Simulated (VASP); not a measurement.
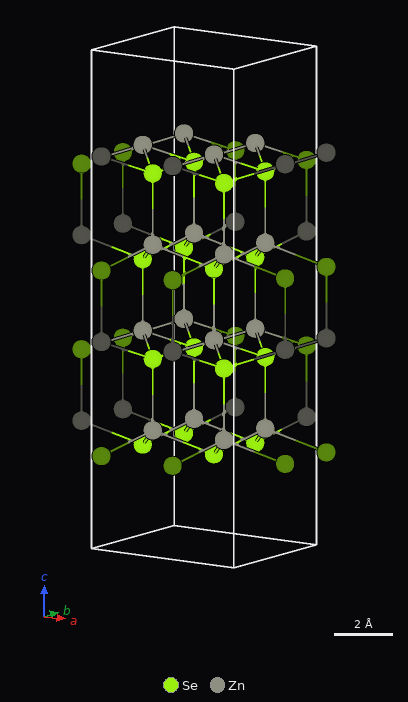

*The structure as given in the input (ball-and-stick view of the 2 × 2 repeat of the cell, with the vacuum cut short, seen slightly off an axis; neighbours outside the cell are drawn fainter).*

Near neighbours in the crystal (not all of them lie inside the picture): Se has 3 Zn at 2.42 Å; Se has 4 Zn at 2.42 to 2.51 Å; Zn has 4 Se at 2.42 to 2.51 Å; Zn has 3 Se at 2.42 Å.

## ZnSe: workfunction calculation (part 1 of 2)

- system: ZnSe (slab, 8 atoms in the cell)
- method: Kohn-Sham DFT of a periodic cell, PBE, VASP PAW PBE potentials, recommended, no spin polarisation (VASP 6.6.1)

The structure derives from an entry of the Crystallography Open Database. It belongs to a series of runs on one base structure; here: the (0 0 1) slab of ZnSe, cut from the database cell, not relaxed.

### INCAR
```
ALGO = Fast
DIPOL = 0.5 0.5 0.500
EDIFF = 1E-6
ENCUT = 520
GGA = PE
IDIPOL = 3
ISIF = 2
ISMEAR = 0
LASPH = T
LCHARG = T
LDIPOL = T
LELF = T
LREAL = F
LVACPOTAV = T
LVHAR = T
LWAVE = F
NELM = 80
PREC = Accurate
SIGMA = 0.05
```

### KPOINTS
```
k-points
0
Gamma
  8 8 1
```

### POSCAR
```
ZnSe
1.0
    3.9799995206      0.0000000000      0.0000000000
   -1.9899997603      3.4467806919      0.0000000000
    0.0000000000      0.0000000000     25.5459500000
Se Zn
4 4
Direct
    0.3333333333      0.6666666666      0.2935886119
    0.6666666667      0.3333333334      0.4213975209
    0.3333333333      0.6666666666      0.5492064300
    0.6666666667      0.3333333334      0.6770153390
    0.6666666667      0.3333333334      0.3229846610
    0.3333333333      0.6666666666      0.4507935700
    0.6666666667      0.3333333334      0.5786024791
    0.3333333333      0.6666666666      0.7064113881
```

Machine: 1 thread of Intel Xeon @ 2.90GHz (Ice Lake), 64 GiB of memory available, shared host.

Launched with:
```bash
cat potpaw_PBE.64/Se/POTCAR potpaw_PBE.64/Zn/POTCAR > POTCAR
mpirun -np 1 vasp_std > vasp.out
```

### OSZICAR
```
N       E                     dE             d eps       ncg     rms          rms(c)
DAV:   1     0.519249137278E+03    0.51925E+03   -0.31217E+04   876   0.158E+03
DAV:   2     0.401472494609E+02   -0.47910E+03   -0.46756E+03   962   0.356E+02
DAV:   3    -0.217787672692E+02   -0.61926E+02   -0.61468E+02   956   0.133E+02
DAV:   4    -0.245641087727E+02   -0.27853E+01   -0.27756E+01  1005   0.254E+01
DAV:   5    -0.246238534902E+02   -0.59745E-01   -0.59688E-01  1024   0.347E+00    0.980E+00
RMM:   6    -0.257570565605E+02   -0.11332E+01   -0.64979E+00  1003   0.128E+01    0.108E+01
RMM:   7    -0.238607615921E+02    0.18963E+01   -0.17042E+00   978   0.503E+00    0.654E+00
RMM:   8    -0.233756162993E+02    0.48515E+00   -0.73656E-01   985   0.468E+00    0.188E+00
RMM:   9    -0.228591267421E+02    0.51649E+00   -0.14558E-01   989   0.162E+00    0.132E+00
RMM:  10    -0.223284853747E+02    0.53064E+00   -0.20597E-01  1087   0.125E+00    0.782E-01
RMM:  11    -0.222868065911E+02    0.41679E-01   -0.32192E-02  1036   0.577E-01    0.654E-01
RMM:  12    -0.222907363931E+02   -0.39298E-02   -0.25420E-03  1001   0.232E-01    0.552E-01
RMM:  13    -0.223708335877E+02   -0.80097E-01   -0.37993E-02  1189   0.576E-01    0.913E-01
RMM:  14    -0.222848196574E+02    0.86014E-01   -0.27971E-02  1193   0.466E-01    0.395E-01
RMM:  15    -0.222766159450E+02    0.82037E-02   -0.14105E-03   997   0.157E-01    0.174E-01
RMM:  16    -0.222774555997E+02   -0.83965E-03   -0.13386E-03  1019   0.115E-01    0.244E-01
RMM:  17    -0.222765163058E+02    0.93929E-03   -0.20176E-03  1114   0.158E-01    0.117E-01
RMM:  18    -0.222753466755E+02    0.11696E-02   -0.27182E-04   994   0.900E-02    0.514E-02
RMM:  19    -0.222752828599E+02    0.63816E-04   -0.48410E-05  1002   0.282E-02    0.440E-02
RMM:  20    -0.222751586288E+02    0.12423E-03   -0.70049E-05   967   0.211E-02    0.278E-02
RMM:  21    -0.222751942231E+02   -0.35594E-04   -0.97686E-06   829   0.128E-02    0.282E-02
RMM:  22    -0.222752039098E+02   -0.96867E-05   -0.17418E-05   882   0.109E-02    0.250E-02
RMM:  23    -0.222751587031E+02    0.45207E-04   -0.18146E-05   907   0.101E-02    0.107E-02
RMM:  24    -0.222751695874E+02   -0.10884E-04   -0.32069E-06   713   0.549E-03    0.102E-02
RMM:  25    -0.222751684001E+02    0.11874E-05   -0.36826E-06   715   0.464E-03    0.284E-03
RMM:  26    -0.222751722140E+02   -0.38139E-05   -0.89868E-07   518   0.227E-03    0.200E-03
RMM:  27    -0.222751744916E+02   -0.22777E-05   -0.78606E-07   573   0.216E-03    0.802E-04
RMM:  28    -0.222751753076E+02   -0.81599E-06   -0.23244E-07   371   0.135E-03
   1 F= -.22275175E+02 E0= -.22271843E+02  d E =-.666461E-02
```

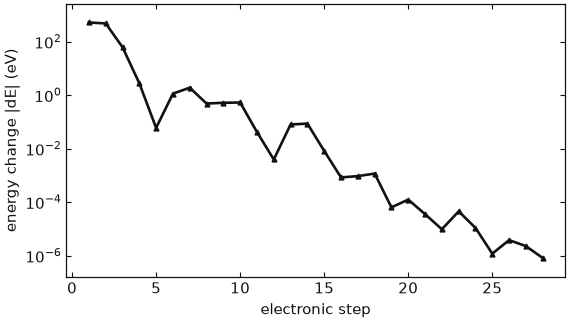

*Convergence of the self-consistent field: energy change |dE| against the electronic step.*

It takes 28 electronic steps. The density is held fixed in the first few steps, and dE rises again when its update begins.

### Parts of OUTCAR
```
EDIFF = 1E-6
   ENCUT = 520
   GGA = PE
   ISIF = 2
   ISMEAR = 0
   LASPH = T
   LREAL = F
   NELM = 80
   PREC = Accurate

 ion  position               nearest neighbor table
   1  0.333  0.667  0.294-   5 2.42   5 2.42   5 2.42
   2  0.667  0.333  0.421-   6 2.42   6 2.42   6 2.42   5 2.51
   3  0.333  0.667  0.549-   7 2.42   7 2.42   7 2.42   6 2.51
   4  0.667  0.333  0.677-   8 2.42   8 2.42   8 2.42   7 2.51
   5  0.667  0.333  0.323-   1 2.42   1 2.42   1 2.42   2 2.51
   6  0.333  0.667  0.451-   2 2.42   2 2.42   2 2.42   3 2.51
   7  0.667  0.333  0.579-   3 2.42   3 2.42   3 2.42   4 2.51
   8  0.333  0.667  0.706-   4 2.42   4 2.42   4 2.42

  LATTYP: Found a hexagonal cell.
 ALAT       =     3.9799995206
 C/A-ratio  =     6.4185811751

  Lattice vectors:

 A1 = (   3.9799995206,   0.0000000000,   0.0000000000)
 A2 = (  -1.9899997603,   3.4467806919,   0.0000000000)
 A3 = (   0.0000000000,   0.0000000000,  25.5459500000)

Analysis of symmetry for initial positions (statically):
=====================================================================
 Subroutine PRICEL returns:
 Original cell was already a primitive cell.

 Routine SETGRP: Setting up the symmetry group for a
 hexagonal supercell.

 Subroutine GETGRP returns: Found  6 space group operations
 (whereof  6 operations were pure point group operations)
 out of a pool of 24 trial point group operations.

The static configuration has the point symmetry C_3v.

Analysis of symmetry for dynamics (positions and initial velocities):
=====================================================================
 Subroutine PRICEL returns:
 Original cell was already a primitive cell.

 Routine SETGRP: Setting up the symmetry group for a
 hexagonal supercell.

 Subroutine GETGRP returns: Found  6 space group operations
 (whereof  6 operations were pure point group operations)
 out of a pool of 24 trial point group operations.

The dynamic configuration has the point symmetry C_3v.

 Subroutine INISYM returns: Found  6 space group operations
 (whereof  6 operations are pure point group operations),
 and found     1 'primitive' translations

----------------------------------------------------------------------------------------

                                     Primitive cell

  volume of cell :     350.4441

  direct lattice vectors                    reciprocal lattice vectors
     3.979999521  0.000000000  0.000000000     0.251256312  0.145062899  0.000000000
    -1.989999760  3.446780692  0.000000000     0.000000000  0.290125798  0.000000000
     0.000000000  0.000000000 25.545950000     0.000000000  0.000000000  0.039145148

  length of vectors
     3.979999521  3.979999521 25.545950000     0.290125798  0.290125798  0.039145148

  position of ions in fractional coordinates (direct lattice)
     0.333333333  0.666666667  0.293588612
     0.666666667  0.333333333  0.421397521
     0.333333333  0.666666667  0.549206430
     0.666666667  0.333333333  0.677015339
     0.666666667  0.333333333  0.322984661
     0.333333333  0.666666667  0.450793570
     0.666666667  0.333333333  0.578602479
     0.333333333  0.666666667  0.706411388

  ion indices of the primitive-cell ions
   primitive index   ion index
                 1           1
                 2           2
                 3           3
                 4           4
                 5           5
                 6           6
                 7           7
                 8           8

----------------------------------------------------------------------------------------

 KPOINTS: k-points

Automatic generation of k-mesh.
 Grid dimensions read from file:
 generate k-points for:    8    8    1

 Generating k-lattice:

  Cartesian coordinates                     Fractional coordinates (reciprocal lattice)
     0.031407039  0.018132862  0.000000000     0.125000000 -0.000000000  0.000000000
     0.000000000  0.036265725  0.000000000     0.000000000  0.125000000  0.000000000
     0.000000000  0.000000000  0.039145148     0.000000000  0.000000000  1.000000000

  Length of vectors
     0.036265725  0.036265725  0.039145148

  Shift w.r.t. Gamma in fractional coordinates (k-lattice)
     0.000000000  0.000000000  0.000000000

 Subroutine IBZKPT returns following result:
 ===========================================

 Found     10 irreducible k-points:

 Following reciprocal coordinates:
            Coordinates               Weight
  0.000000  0.000000  0.000000      1.000000
  0.125000  0.000000  0.000000      6.000000
  0.250000  0.000000  0.000000      6.000000
  0.375000  0.000000  0.000000      6.000000
  0.500000  0.000000  0.000000      3.000000
  0.125000  0.125000  0.000000      6.000000
  0.250000  0.125000  0.000000     12.000000
  0.375000  0.125000  0.000000     12.000000
  0.250000  0.250000  0.000000      6.000000
  0.375000  0.250000  0.000000      6.000000
   k-points           NKPTS =     10   k-points in BZ     NKDIM =     10   number of bands    NBANDS=     43
   number of dos      NEDOS =    301   number of ions     NIONS =      8
   total plane-waves  NPLWV = 172800
   dimension x,y,z NGX =    30 NGY =   30 NGZ =  192
   dimension x,y,z NGXF=    60 NGYF=   60 NGZF=  384
   ions per type =               4   4
   NGX,Y,Z   is equivalent  to a cutoff of  12.53, 12.53, 12.49 a.u.
   NGXF,Y,Z  is equivalent  to a cutoff of  25.06, 25.06, 24.99 a.u.
 SYSTEM =  unknown system
   PREC   = accura    normal or accurate (medium, high low for compatibility)
   ISTART =      0    job   : 0-new  1-cont  2-samecut
   ICHARG =      2    charge: 1-file 2-atom 10-const
   ISPIN  =      1    spin polarized calculation?
   LNONCOLLINEAR =      F non collinear calculations
   LSORBIT =      F    spin-orbit coupling
   LASPH  =      T    aspherical Exc in radial PAW
   ENCUT  =  520.0 eV  38.22 Ry    6.18 a.u.   7.40  7.40 47.50*2*pi/ulx,y,z
   NELM   =     80;   NELMIN=  2; NELMDL= -5     # of ELM steps
   EDIFF  = 0.1E-05   stopping-criterion for ELM
   LREAL  =      F    real-space projection
   EDIFFG = 0.1E-04   stopping-criterion for IOM
   NSW    =      0    number of steps for IOM
   IBRION =     -1    ionic relax: 0-MD 1-quasi-New 2-CG
   NFREE  =      0    steps in history (QN), initial steepest desc. (CG)
   ISIF   =      2    stress and relaxation
   ISYM   =      2    0-nonsym 1-usesym 2-fastsym
   POTIM  = 0.5000    time-step for ionic-motion
   TEBEG  =    0.0;   TEEND  =   0.0 temperature during run
   PSTRESS=    0.0 pullay stress
   NELECT =      72.0000    total number of electrons
   NUPDOWN=      -1.0000    fix difference up-down
   EMIN   =  10.00;   EMAX   =-10.00  energy-range for DOS
   EFERMI =   0.00;   METHOD = LEGACY
   ISMEAR =     0;   SIGMA  =   0.05  broadening in eV -4-tet -1-fermi 0-gaus
   EFERMI_NEDOS =   21; number of points for ismear=-14 and -15
   IALGO  =     68    algorithm
   IMIX   =      4    mixing-type and parameters
     AMIX     =   0.40;   BMIX     =  1.00
     AMIX_MAG =   1.60;   BMIX_MAG =  1.00
  volume/ion in A,a.u.               =      43.81       295.61
  Fermi-wavevector in a.u.,A,eV,Ry     =   0.966005  1.825485 12.696492  0.933166
  Thomas-Fermi vector in A             =   2.095770
   LORBIT       =      0    0 simple, 1 ext, 2 COOP (PROOUT), +10 PAW based schemes
   GGA     = PE    functional components
   LHFCALC =     F    Hartree Fock is set to
   AEXX    =    0.0000 exact exchange contribution
   IVDW    =     0    specifies the selected vdW correction
   LEPSILON=     F    determine dielectric tensor
   LRPA    =     F    only Hartree local field effects (RPA)
 non-spin polarized calculation
 RMM-DIIS sequential band-by-band and
 Gauss-broadening in eV      SIGMA  =   0.05
  energy-cutoff  :      520.00
  volume of cell :      350.44
 maximum number of plane-waves:      9473
 NGX is ok and might be reduce to    30
   NGX = 15   NGY = 15   NGZ = 95

 dipolmoment           0.000000      0.000000      0.002537 electrons x Angstroem

 number of electron      71.9999989 magnetization

 dipolmoment           0.000000      0.000000     -0.295980 electrons x Angstroem

 Free energy of the ion-electron system (eV)
  ---------------------------------------------------
  ext. energy  EPLUGINS =         0.00000000
  ---------------------------------------------------
  free energy    TOTEN  =       -22.27517531 eV

  energy without entropy =      -22.26851070  energy(sigma->0) =      -22.27184300

 E-fermi :  -0.9183     XC(G=0):  -5.3495     alpha+bet : -3.7242

 val. band max:       -0.9502981615   @ k =   0.5000   0.0000   0.0000
 cond. band min:      -0.9149062829   @ k =   0.1250   0.0000   0.0000
 fundamental gap:      0.0353918786
 Fermi energy:        -0.9182796756
```

The VASP run behind this needed 6.6 min of wall time on one MPI rank of Intel Xeon Platinum 8375C (Ice Lake). The machine was shared with other jobs, which can slow a run.
